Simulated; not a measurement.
# Energy along a hop: V_O in SnO₂

An O vacancy in SnO₂ (Pnnm), in a supercell of 96 atoms with charge +2. A path for an O atom between two relaxed sites was found by the nudged elastic band method with three images, the highest of which climbs to the saddle (PBEsol). Points are images; the line only guides the eye.

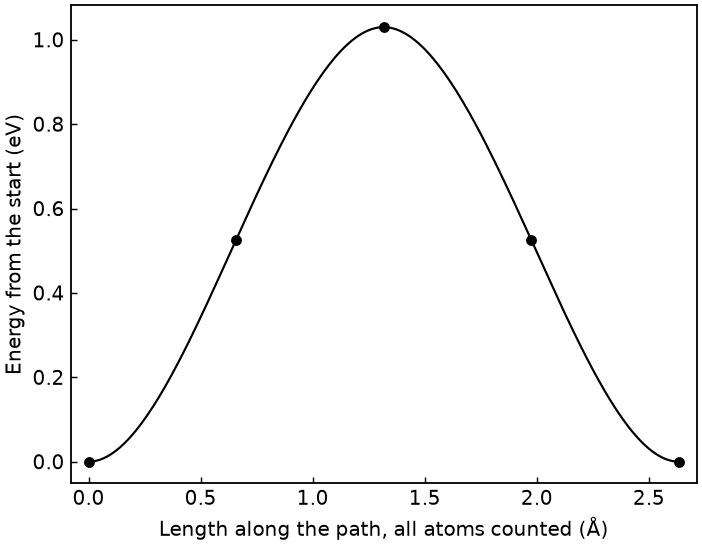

The barrier is 1.03 eV, the same both ways to within 0.01 eV. At the highest image the moving O atom is 1.87 Å from its nearest neighbour, a Sn atom, against 2.02 Å at the start. With an assumed attempt frequency of 10¹³ per second, that means about 3.3 × 10⁶ hops per second at 800 K. No image-charge correction is applied; it largely cancels along a path at fixed charge. Whether SnO₂ takes this structure at room conditions isn't tested here.

Values given without a source come from calculations.

Cost of the run (nudged elastic band, PBEsol, Sn32O63, 95 atoms, charge +2, k-mesh 1×1×1, cutoff 420 eV): 12 s of wall time on 1 × NVIDIA GB200 (shared by up to 2 runs) with 32 threads of Arm Neoverse V2, shared host.
